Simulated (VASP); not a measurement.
## Co3Sn2S2: pressure against volume, fitted and tested on a withheld row

System: Co3Sn2S2, 3 Co, 2 Sn and 2 S in the cell, space group R-3m. From the study “Co3Sn2S2: structure and properties in VASP”.

Method: r2SCAN, spin-polarised from a ferromagnetic start; plane waves and PAW (Co, Sn_d, S) (VASP 6.6.1). Settings shared by all rows: PAW datasets (Co, Sn_d, S), PAW release PBE 64, 5×5×5 k-mesh, ENCUT 400 eV, ISMEAR 0, SIGMA 0.05 eV, starting moments 0.428 0.428 0.428 -0.046 -0.058 -0.011 -0.011 μB. The run is spin-polarised, with a total moment of 1.00 μB a cell. Spin-orbit coupling is left out, and with elements this heavy it would split and shift bands near the Fermi level. Only the typed magnetic starts were tried, so the magnetic ground state may differ and with it the other results. Modes at Γ alone can't show that the crystal is stable at other wave vectors. No search among competing phases was made, and a listed structure need not be the one stable at ambient conditions. All values are for a static lattice at zero temperature.

Each row is one run; the cell is scaled evenly and the fractional positions agree within 0.0002.

Computed values, one withheld:

```csv
volume (Å³/atom),pressure (GPa)
14.502,9.80
14.81,6.12
15.119,2.86
15.427,?
15.736,-2.61
16.045,-4.89
16.353,-6.92
```

Fit the rows given and predict the pressure at volume = 15.427 Å³/atom.

**Law.** The bulk modulus is B = −dP/d ln V, and it changes with volume, so the pressure is fitted as a parabola in u = ln(V/15.427). In symbols, P = c0 + c1 u + c2 u², with pressure in GPa.

**Fit.** Least squares on 6 rows gives c0 = -0.037027, c1 = -137.585 and c2 = 341.696.

```csv
volume (Å³/atom),u,computed,fit,computed − fit
14.502,-0.061833,9.80,9.777,0.023
14.81,-0.040817,6.12,6.148,-0.028
15.119,-0.020167,2.86,2.877,-0.017
15.736,0.019832,-2.61,-2.631,0.021
16.045,0.039278,-4.89,-4.914,0.024
16.353,0.058292,-6.92,-6.896,-0.024
```

At V = 15.427, where u = 0, the slope gives B = −dP/d ln V = 138 GPa. The fit crosses zero pressure at u = -2.7e-4, V = 15.42 Å³/atom.

Shape and fractional positions are held, so this modulus can lie above that of a cell free to relax.

**Prediction.** At volume = 15.427 Å³/atom, u = 0, so the law predicts -0.037 GPa. The computed value is -0.04 GPa, within one unit of its last digit of the prediction. The row lies between fitted rows, so this is an interpolation. The miss is of the size of the rounding of the printed values.

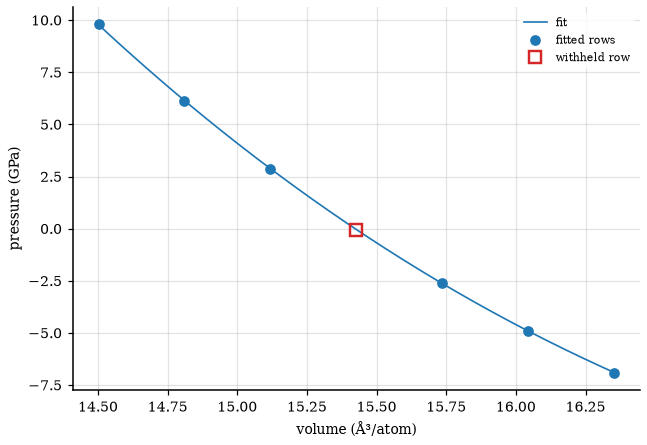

The rows, the fitted law and the withheld row.

Wall times in the study that this comes from, which may hold more runs than are used here (VASP, SCF, r2SCAN, spin-polarised, Co3Sn2S2, 7 atoms, k-mesh 5×5×5, cutoff 400 eV): 7 runs, 71 to 85 s each, on 4 MPI ranks of Intel Xeon 6975P-C (Granite Rapids), shared host.

[Lines on the potential files, build, host, timing and source positions are cut from VASP's logs without a mark.]

[Logs are printed without paths, hosts, clocks, repeated set-up lines and the standing remarks that a program may print on its own settings, such as how far it seeks lower states.]

[Hosts, paths, dates, database ids (printed as entryN), source tags and the programs' standing remarks are cut or masked in the printed files.]

[A measured line is paired with the nearest computed mode of its activity, which favours agreement.]

[In band tables of VASP the shares of atoms and orbitals are scaled to a sum of 1 inside the atoms' spheres.]
